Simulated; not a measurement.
# Preparing CdS (P6_3mc) as a host crystal, part 3 of 3

Before any defect goes in: CdS (P6_3mc) at rest, and how it screens a charge.

Plane-wave PAW DFT, r2SCAN; relaxation of the host's cell and atoms; PAW set soft_1 (the session's first sound run).

So far. Step 3 (Dielectric tensors of the host): The principal values of the electronic dielectric tensor are 6.29, 6.29 and 6.38. The principal values of the static dielectric tensor are 9.82, 9.82 and 10.49.

**7. Defect free supercell relaxed from displaced atoms**

This step: plane-wave PAW DFT, r2SCAN; relaxation of the defect-free supercell from random displacements, a test of the host's stability; PAW set soft_1.

Contents of pristine.rattled/input.yaml:

```yaml
crystal:
  lattice:
    - [12.4916781419, -8.65e-08, 0.0]
    - [-6.245838996, 10.81811065, 0.0]
    - [0.0, 0.0, 13.5350159308]
  atoms:
    - { symbol: Cd, position: [0.2222222222, 0.1111111111, 0.2500526124] }
    - { symbol: Cd, position: [0.1111111111, 0.2222222222, 5.26124e-05] }
    - { symbol: S, position: [0.2222222222, 0.1111111111, 0.4384473876] }
    - { symbol: S, position: [0.1111111111, 0.2222222222, 0.1884473876] }
    - { symbol: Cd, position: [0.2222222222, 0.1111111111, 0.7500526124] }
    - { symbol: Cd, position: [0.1111111111, 0.2222222222, 0.5000526124] }
    - { symbol: S, position: [0.2222222222, 0.1111111111, 0.9384473876] }
    - { symbol: S, position: [0.1111111111, 0.2222222222, 0.6884473876] }
    - { symbol: Cd, position: [0.2222222222, 0.4444444444, 0.2500526124] }
    - { symbol: Cd, position: [0.1111111111, 0.5555555556, 5.26124e-05] }
    - { symbol: S, position: [0.2222222222, 0.4444444444, 0.4384473876] }
    - { symbol: S, position: [0.1111111111, 0.5555555556, 0.1884473876] }
    - { symbol: Cd, position: [0.2222222222, 0.4444444444, 0.7500526124] }
    - { symbol: Cd, position: [0.1111111111, 0.5555555556, 0.5000526124] }
    - { symbol: S, position: [0.2222222222, 0.4444444444, 0.9384473876] }
    - { symbol: S, position: [0.1111111111, 0.5555555556, 0.6884473876] }
    - { symbol: Cd, position: [0.2222222222, 0.7777777778, 0.2500526124] }
    - { symbol: Cd, position: [0.1111111111, 0.8888888889, 5.26124e-05] }
    - { symbol: S, position: [0.2222222222, 0.7777777778, 0.4384473876] }
    - { symbol: S, position: [0.1111111111, 0.8888888889, 0.1884473876] }
    - { symbol: Cd, position: [0.2222222222, 0.7777777778, 0.7500526124] }
    - { symbol: Cd, position: [0.1111111111, 0.8888888889, 0.5000526124] }
    - { symbol: S, position: [0.2222222222, 0.7777777778, 0.9384473876] }
    - { symbol: S, position: [0.1111111111, 0.8888888889, 0.6884473876] }
    - { symbol: Cd, position: [0.5555555556, 0.1111111111, 0.2500526124] }
    - { symbol: Cd, position: [0.4444444444, 0.2222222222, 5.26124e-05] }
    - { symbol: S, position: [0.5555555556, 0.1111111111, 0.4384473876] }
    - { symbol: S, position: [0.4444444444, 0.2222222222, 0.1884473876] }
    - { symbol: Cd, position: [0.5555555556, 0.1111111111, 0.7500526124] }
    - { symbol: Cd, position: [0.4444444444, 0.2222222222, 0.5000526124] }
    - { symbol: S, position: [0.5555555556, 0.1111111111, 0.9384473876] }
    - { symbol: S, position: [0.4444444444, 0.2222222222, 0.6884473876] }
    - { symbol: Cd, position: [0.5555555556, 0.4444444444, 0.2500526124] }
    - { symbol: Cd, position: [0.4444444444, 0.5555555556, 5.26124e-05] }
    - { symbol: S, position: [0.5555555556, 0.4444444444, 0.4384473876] }
    - { symbol: S, position: [0.4444444444, 0.5555555556, 0.1884473876] }
    - { symbol: Cd, position: [0.5555555556, 0.4444444444, 0.7500526124] }
    - { symbol: Cd, position: [0.4444444444, 0.5555555556, 0.5000526124] }
    - { symbol: S, position: [0.5555555556, 0.4444444444, 0.9384473876] }
    - { symbol: S, position: [0.4444444444, 0.5555555556, 0.6884473876] }
    - { symbol: Cd, position: [0.5555555556, 0.7777777778, 0.2500526124] }
    - { symbol: Cd, position: [0.4444444444, 0.8888888889, 5.26124e-05] }
    - { symbol: S, position: [0.5555555556, 0.7777777778, 0.4384473876] }
    - { symbol: S, position: [0.4444444444, 0.8888888889, 0.1884473876] }
    - { symbol: Cd, position: [0.5555555556, 0.7777777778, 0.7500526124] }
    - { symbol: Cd, position: [0.4444444444, 0.8888888889, 0.5000526124] }
    - { symbol: S, position: [0.5555555556, 0.7777777778, 0.9384473876] }
    - { symbol: S, position: [0.4444444444, 0.8888888889, 0.6884473876] }
    - { symbol: Cd, position: [0.8888888889, 0.1111111111, 0.2500526124] }
    - { symbol: Cd, position: [0.7777777778, 0.2222222222, 5.26124e-05] }
    - { symbol: S, position: [0.8888888889, 0.1111111111, 0.4384473876] }
    - { symbol: S, position: [0.7777777778, 0.2222222222, 0.1884473876] }
    - { symbol: Cd, position: [0.8888888889, 0.1111111111, 0.7500526124] }
    - { symbol: Cd, position: [0.7777777778, 0.2222222222, 0.5000526124] }
    - { symbol: S, position: [0.8888888889, 0.1111111111, 0.9384473876] }
    - { symbol: S, position: [0.7777777778, 0.2222222222, 0.6884473876] }
    - { symbol: Cd, position: [0.8888888889, 0.4444444444, 0.2500526124] }
    - { symbol: Cd, position: [0.7777777778, 0.5555555556, 5.26124e-05] }
    - { symbol: S, position: [0.8888888889, 0.4444444444, 0.4384473876] }
    - { symbol: S, position: [0.7777777778, 0.5555555556, 0.1884473876] }
    - { symbol: Cd, position: [0.8888888889, 0.4444444444, 0.7500526124] }
    - { symbol: Cd, position: [0.7777777778, 0.5555555556, 0.5000526124] }
    - { symbol: S, position: [0.8888888889, 0.4444444444, 0.9384473876] }
    - { symbol: S, position: [0.7777777778, 0.5555555556, 0.6884473876] }
    - { symbol: Cd, position: [0.8888888889, 0.7777777778, 0.2500526124] }
    - { symbol: Cd, position: [0.7777777778, 0.8888888889, 5.26124e-05] }
    - { symbol: S, position: [0.8888888889, 0.7777777778, 0.4384473876] }
    - { symbol: S, position: [0.7777777778, 0.8888888889, 0.1884473876] }
    - { symbol: Cd, position: [0.8888888889, 0.7777777778, 0.7500526124] }
    - { symbol: Cd, position: [0.7777777778, 0.8888888889, 0.5000526124] }
    - { symbol: S, position: [0.8888888889, 0.7777777778, 0.9384473876] }
    - { symbol: S, position: [0.7777777778, 0.8888888889, 0.6884473876] }
basis:
  ecutwfc: 500
  xc_grid: 2
hamiltonian:
  xc: r2scan
  pseudopotentials: { kind: paw, paw: { folder: soft_1 } }
kpoints:
  mp_grid: { grid: [1, 1, 1], shift: [0.25, 0.25, 0.25] }
scf:
  occupations: { method: fermi_dirac, width: 0.01 }
  max_iter: 80
output:
  forces: true
relax:
  f_tol: 0.01
  max_steps: 120
  random_displacement: { amplitude: 0.08, seed: 5975 }
checkpoint:
  write: "../pristine.rattled.run"
  compress: false
  write_wavefunctions: false
  write_every: 100000
```

Started as:

```
> dft run input.yaml --threads 32 --pin off --max-ram 56524MiB --backend cuda --events-out ev --progress --plain --runs-dir out --max-vram 78GiB
```

Numbers of over 12 decimals in the logs are rounded to 6 here.

The log of the run:

```text
[...]
Crystal: 72 atoms, lattice volume = 1829.073 Å³
Basis set: ecut = 500 eV, 46549 PW (Γ), exchange–correlation on 192×192×200 points (8 copies of the dense FFT grid, shifted against one another)
Bands: 562, of which v1, the nominal top of the filled ones, is band 468 counted from 1 (467 counted from 0)
Symmetry: 1 space group operations
k-points: 1
[...]
SCF iter   2: F=—  HF=-330322.630813 eV  |F-HF|=—  |Δ(HF+E_count)|=   4.23e-1  Δρ=1.57e-2  dr2=3.56e0  dr2_τ=3.19e-1  ethr=1.48e-3  ⟨swp⟩=5.0  Hψ=1219  notcnv=0
[...]
SCF iter   4: F=—  HF=-330323.499641 eV  |F-HF|=—  |Δ(HF+E_count)|=   6.36e-2  Δρ=9.16e-4  dr2=1.52e-2  dr2_τ=8.45e-4  ethr=4.19e-5  ⟨swp⟩=3.0  Hψ=1112  notcnv=0  defer=70
[...]
SCF 1 converged in 8 iterations: F = -330323.523819 eV  dr2 = 7.88e-7
[...]
relax step   1: F+E_penalty+E_count = -330323.52381868 eV  Δ(F+E_penalty+E_count) = +0.000e0 eV  max|allowed force component| = 9.946e-1 eV/Å  Δτ_max = 0.0000 Å  (8 SCF iters, dr2 threshold 2.50e-6 eV, accepted)
[...]
relax step   2: F+E_penalty+E_count = -330324.95890287 eV  Δ(F+E_penalty+E_count) = -1.435e0 eV  max|allowed force component| = 2.170e-1 eV/Å  Δτ_max = 0.1440 Å  (6 SCF iters, dr2 threshold 6.18e-5 eV, accepted)
relax step   3: F+E_penalty+E_count = -330325.10453834 eV  Δ(F+E_penalty+E_count) = -1.456e-1 eV  max|allowed force component| = 1.176e-2 eV/Å  Δτ_max = 0.0777 Å  (7 SCF iters, dr2 threshold 2.94e-6 eV, accepted)
relax step   4: F+E_penalty+E_count = -330325.10204164 eV  Δ(F+E_penalty+E_count) = +2.497e-3 eV  max|allowed force component| = 2.831e-2 eV/Å  Δτ_max = 0.0216 Å  (8 SCF iters, rejected (line search))
[...]
SCF 5 converged in 7 iterations: F = -330325.105468 eV  dr2 = 8.28e-8
relax step   5: F+E_penalty+E_count = -330325.10546827 eV  Δ(F+E_penalty+E_count) = -9.299e-4 eV  max|allowed force component| = 4.684e-3 eV/Å  Δτ_max = 0.0103 Å  (7 SCF iters, accepted)
[...]
SCF 6 converged in 2 iterations: F = -330325.105468 eV  dr2 = 3.13e-8
SCF converged after 2 iterations
[...]
- { symbol: S, position: [0.111165, 0.555034, 0.688242] }
    - { symbol: Cd, position: [0.222463, 0.776987, 0.249647] }
    - { symbol: Cd, position: [0.110415, 0.888956, -0.000313] }
    - { symbol: S, position: [0.221776, 0.777777, 0.438312] }
    - { symbol: S, position: [0.111122, 0.888293, 0.188362] }
    - { symbol: Cd, position: [0.222523, 0.777040, 0.749607] }
    - { symbol: Cd, position: [0.110490, 0.889111, 0.499603] }
    - { symbol: S, position: [0.221734, 0.777733, 0.938288] }
    - { symbol: S, position: [0.111147, 0.888285, 0.688311] }
    - { symbol: Cd, position: [0.555712, 0.110289, 0.249662] }
    - { symbol: Cd, position: [0.443900, 0.222421, -0.000406] }
    - { symbol: S, position: [0.555001, 0.111005, 0.438345] }
    - { symbol: S, position: [0.444536, 0.221648, 0.188263] }
    - { symbol: Cd, position: [0.555857, 0.110432, 0.749567] }
    - { symbol: Cd, position: [0.443773, 0.222340, 0.499628] }
    - { symbol: S, position: [0.555055, 0.110989, 0.938260] }
    - { symbol: S, position: [0.444516, 0.221738, 0.688315] }
    - { symbol: Cd, position: [0.555811, 0.443655, 0.249679] }
    - { symbol: Cd, position: [0.443732, 0.555567, -0.000284] }
    - { symbol: S, position: [0.555173, 0.444422, 0.438336] }
    - { symbol: S, position: [0.444424, 0.554887, 0.188370] }
    - { symbol: Cd, position: [0.555894, 0.443783, 0.749596] }
    - { symbol: Cd, position: [0.443821, 0.555665, 0.499561] }
    - { symbol: S, position: [0.555173, 0.444448, 0.938289] }
    - { symbol: S, position: [0.444434, 0.554925, 0.688266] }
    - { symbol: Cd, position: [0.555770, 0.777021, 0.249493] }
    - { symbol: Cd, position: [0.443771, 0.888953, -0.000423] }
    - { symbol: S, position: [0.555034, 0.777682, 0.438205] }
    - { symbol: S, position: [0.444438, 0.888310, 0.188274] }
    - { symbol: Cd, position: [0.555767, 0.776909, 0.749668] }
    - { symbol: Cd, position: [0.443781, 0.888934, 0.499670] }
    - { symbol: S, position: [0.555059, 0.777620, 0.938326] }
    - { symbol: S, position: [0.444572, 0.888322, 0.688351] }
    - { symbol: Cd, position: [0.889049, 0.110301, 0.249701] }
    - { symbol: Cd, position: [0.777052, 0.222294, -0.000307] }
    - { symbol: S, position: [0.888474, 0.111072, 0.438337] }
    - { symbol: S, position: [0.777727, 0.221617, 0.188317] }
    - { symbol: Cd, position: [0.889098, 0.110411, 0.749614] }
    - { symbol: Cd, position: [0.777083, 0.222420, 0.499527] }
    - { symbol: S, position: [0.888443, 0.111101, 0.938299] }
    - { symbol: S, position: [0.777825, 0.221681, 0.688230] }
    - { symbol: Cd, position: [0.889170, 0.443722, 0.249494] }
    - { symbol: Cd, position: [0.777179, 0.555783, -0.000350] }
    - { symbol: S, position: [0.888392, 0.444417, 0.438248] }
    - { symbol: S, position: [0.777836, 0.555027, 0.188336] }
    - { symbol: Cd, position: [0.889246, 0.443686, 0.749721] }
    - { symbol: Cd, position: [0.777234, 0.555757, 0.499749] }
    - { symbol: S, position: [0.888380, 0.444355, 0.938338] }
    - { symbol: S, position: [0.777968, 0.555035, 0.688398] }
    - { symbol: Cd, position: [0.889094, 0.777025, 0.249715] }
    - { symbol: Cd, position: [0.777115, 0.889079, -0.000406] }
    - { symbol: S, position: [0.888431, 0.777772, 0.438370] }
    - { symbol: S, position: [0.777818, 0.888332, 0.188292] }
    - { symbol: Cd, position: [0.889180, 0.777137, 0.749636] }
    - { symbol: Cd, position: [0.777020, 0.889069, 0.499643] }
    - { symbol: S, position: [0.888411, 0.777751, 0.938324] }
    - { symbol: S, position: [0.777804, 0.888378, 0.688274] }
```

Run time: 7.1 s. Hardware: 1 × NVIDIA GB200 with 32 threads of Arm Neoverse V2, shared host; peak memory 1.5 GiB; 18 s of CPU time.

The steps of the relaxation:

| step | energy less that of the first step (eV) | largest force component (eV/Å) |
| --- | --- | --- |
| 1 | 0.0000 | 0.9946 |
| 2 | -1.4351 | 0.2170 |
| 3 | -1.5807 | 0.0118 |
| 4 | -1.5782 | 0.0283 |
| 5 | -1.5816 | 0.0047 |

Relaxation step 4 was tried and not accepted.

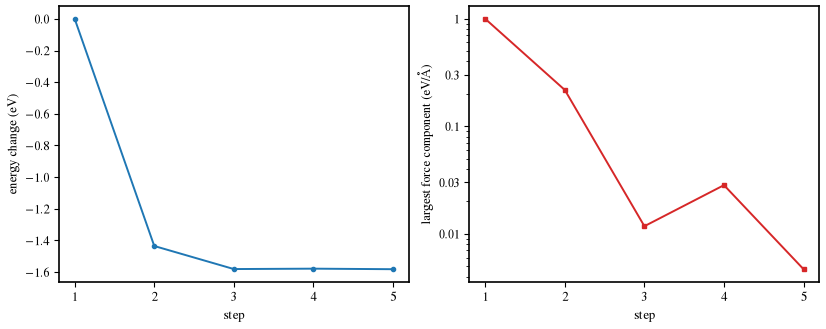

Energy and largest force along the relaxation.

The atoms that moved most (Å, from the sites as typed, ahead of the random displacement, the mean shift of all atoms taken out):

| atom | dx | dy | dz | length |
| --- | --- | --- | --- | --- |
| Cd70 | -0.010 | 0.005 | -0.002 | 0.011 |
| Cd54 | -0.009 | 0.006 | -0.003 | 0.011 |
| Cd14 | -0.009 | 0.005 | -0.003 | 0.011 |
| Cd5 | 0.010 | -0.005 | -0.001 | 0.011 |
| Cd61 | 0.010 | -0.005 | -0.001 | 0.011 |
| Cd45 | 0.009 | -0.006 | -0.001 | 0.011 |
| Cd66 | -0.009 | 0.005 | -0.002 | 0.011 |
| Cd22 | -0.009 | 0.006 | -0.002 | 0.011 |

The relaxation ends 22 meV an atom lower than the displaced start, with a largest force component of 0.0047 eV/Å.

**8. Outcome**

| Quantity | Value |
| --- | --- |
| primitive cell vectors, lengths | 4.164, 4.164, 6.768 Å |
| electronic dielectric constant | principal values (6.29, 6.29, 6.38) |
| static dielectric constant | principal values (9.82, 9.82, 10.49) |
| gap on the k-mesh of the response run (PBEsol) | 1.03 eV |
| supercell relaxed in its symmetry less the displaced and relaxed one | 0.001 eV |
| energy an atom at one point at (¼, ¼, ¼) less that on the dense mesh | -0.011 eV |

What this shows: Step 7: The energy fell by 1.582 eV from the randomly displaced start; against the sites as typed, Cd70 ends farthest off, by 0.01 Å, once the mean shift is taken out. The displaced cell ends within 0.01 eV of the symmetric one relaxed in its symmetry, so no lower structure shows in this supercell. The k-mesh can miss the band edges, so this gap is an upper bound at this level. All at zero temperature.

[Logs are printed without paths, hosts, clocks, repeated set-up lines and the standing remarks that a program may print on its own settings, such as how far it seeks lower states.]

[Hosts, paths, dates, database ids (printed as entryN), source tags and the programs' standing remarks are cut or masked in the printed files.]

[Runs of the host that timed out are not shown.]

[For some hosts the program warned that the k-mesh of the response run may be too coarse for force constants and the static dielectric constant; such warnings are not always shown.]

[The program warned that the k-mesh of a response run behind this text may be too coarse: force constants, and the static dielectric constant and all else formed from them, are not shown converged.]
